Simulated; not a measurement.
The calculation's input:

```
crystal:
  lattice:
    - [-4.34644003, 4.34644003, 3.55450283]
    - [4.34644003, -4.34644003, 3.55450283]
    - [4.34644003, 4.34644003, -3.55450283]
  atoms:
    - { symbol: Sr, position: [0.66619421, 0.83380579, 0.5] }
    - { symbol: Sr, position: [0.33380579, 0.16619421, 0.5] }
    - { symbol: Sr, position: [0.16619421, 0.66619421, 0.83238842] }
    - { symbol: Sr, position: [0.83380579, 0.33380579, 0.16761158] }
    - { symbol: Mg, position: [0.25, 0.25, 0.0] }
    - { symbol: Mg, position: [0.75, 0.75, 0.0] }
basis:
  ecutwfc: 500
  fft_grid_basis: typed
kpoints:
  mp_grid: { grid: [6, 6, 6] }
hamiltonian:
  xc: r2scan
  pseudopotentials: { kind: paw }
scf:
  occupations: { method: gaussian, width: 0.05 }
output:
  forces: true
  stress: true
  eigenvalues: true
  bader: true
  write_density: true
  volumetric_format: npy
  elf: true
```

Run with:

```sh
dft run input.yaml --threads 2 --pin off --max-ram 4096MiB --backend cpu --events-out ev --progress --plain --runs-dir out
```

The picture shows the conventional cell (a = 8.69 Å, b = 8.69 Å, c = 7.11 Å, α = 90.00°, β = 90.00°, γ = 90.00°).

Space group I4/mcm. The cell comes from a database of computed structures, not from a measurement.

Computed with DFT r2SCAN, scalar-relativistic, plane waves, PAW.

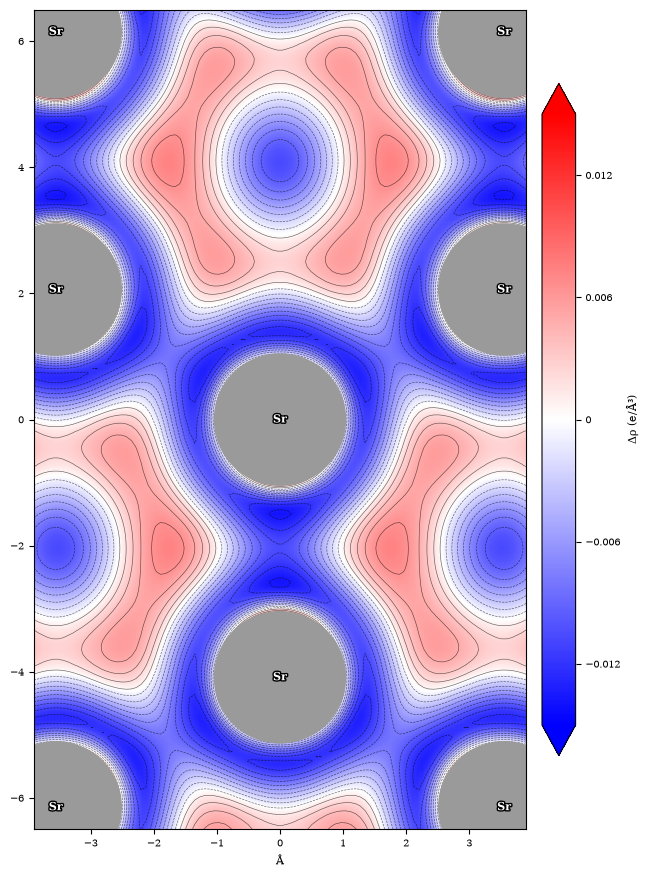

Sr₂Mg. Density of the crystal less the sum of free-atom densities: a map on the (11̄0) plane of the conventional cell, with grey discs over the atomic cores. Cores are masked to 1.0 Å (Sr) and 0.9 Å (Mg).

Core electrons are frozen (PAW), so the fields are smoothed inside the atomic spheres.

Describe the bonding charge.

Over the whole cell, outside the masked cores, the largest gain, 0.015 e/Å³, lies 1.9 Å from a magnesium nucleus, and the largest loss lies at the edge of the masked core of Mg.
In all about 0.15 e an atom is rearranged against the free atoms.

Does the calculation give a gap?

It is a metal at this level of theory.

Run time: the run behind this (6 atoms in its input) took 78 s (wall time) on 2 threads of Arm Neoverse N1, with a peak memory of 1.2 GiB. The host was shared, so the time is rough. The program was a development build.
